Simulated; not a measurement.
# MgO (Periclase, Fm-3m): energy less the reference against strain, fitted and tested on a withheld row

The database entry behind the starting cell differs from later determinations by our own check (about 0.1 % long), so it need not match the best structure at ambient conditions.

System: MgO (Periclase, Fm-3m), 1 O and 1 Mg in the cell. From the study “MgO (Periclase, Fm-3m): modes against biaxial strain in the (111) plane”.

Method: DFT LDA, scalar-relativistic, plane waves, PAW; PAW set soft_1. Settings shared by all rows: cutoff 420 eV. The PAW files were made for PBE; the program adapts parts of them to the functional of the run, but their partial waves stay those of PBE, an approximation that was not tested in this session. Only the zone centre was solved, so an instability at another wavevector cannot show here.

Stress is positive in compression; energies are extrapolated to zero smearing, and E0 is that at rest; the axis is the normal of the plane; the edges not held and the atoms are relaxed in each cell.

Results; the value marked ? is withheld:

| strain (%) | energy less the reference (meV/atom) |
| --- | --- |
| -4 | 41.41 |
| -3 | 22.74 |
| -2 | 9.85 |
| -1 | 2.39 |
| 0 | 0.00 |
| 1 | 2.29 |
| 2 | 9.00 |
| 3 | 19.79 |
| 4 | ? |

What energy less the reference should the row at strain = 4 % hold? Fit a suitable law to the other rows.

**Law.** Counted from rest, the energy starts with the square of the strain, and a cubic term holds the first anharmonic part. In symbols, E = c2 x² + c3 x³, x in %, with energy less the reference in meV/atom.

**Fit.** Least squares on 7 rows gives c2 = 2.3638 and c3 = -0.055642.

| strain (%) | computed | fit | computed − fit |
| --- | --- | --- | --- |
| -4 | 41.41 | 41.382 | 0.028 |
| -3 | 22.74 | 22.777 | -0.037 |
| -2 | 9.85 | 9.900 | -0.050 |
| -1 | 2.39 | 2.419 | -0.029 |
| 1 | 2.29 | 2.308 | -0.018 |
| 2 | 9.00 | 9.010 | -0.010 |
| 3 | 19.79 | 19.772 | 0.018 |

The cubic term is negative, so stretching costs less than compression of the same size.

**Prediction.** At strain = 4 % the law predicts 34.260 meV/atom. The computed value is 34.38 meV/atom, 0.120 above the prediction. The row lies beyond the fitted rows, so this is an extrapolation. The miss is 4 times the rms residual of the fit, 0.030.

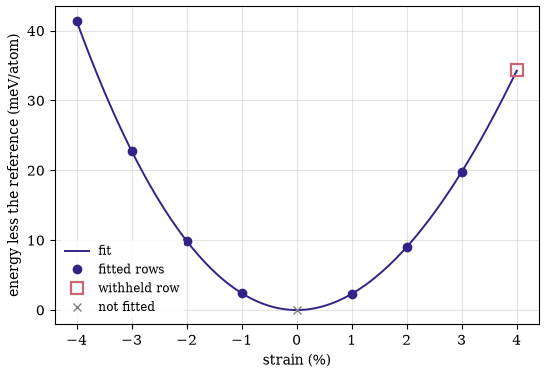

The rows, the fitted law and the withheld row.

Measured cost of this study's runs, whether or not they are used above (LDA, MgO, 2 atoms, cutoff 420 eV), all on 4 threads of Arm Neoverse V2, shared host:

| run | k-mesh | runs | wall time |
| --- | --- | --- | --- |
| cell relaxation | 10×10×10 | 1 | 1.8 s |
| cell relaxation | 12×12×12 | 9 | 0.64 to 3.6 s each |
| DFPT phonons | 12×12×12 | 9 | 3.4 to 8.6 s each |

[Hosts, paths, dates, database ids (printed as entryN), source tags and the programs' standing remarks are cut or masked in the printed files.]
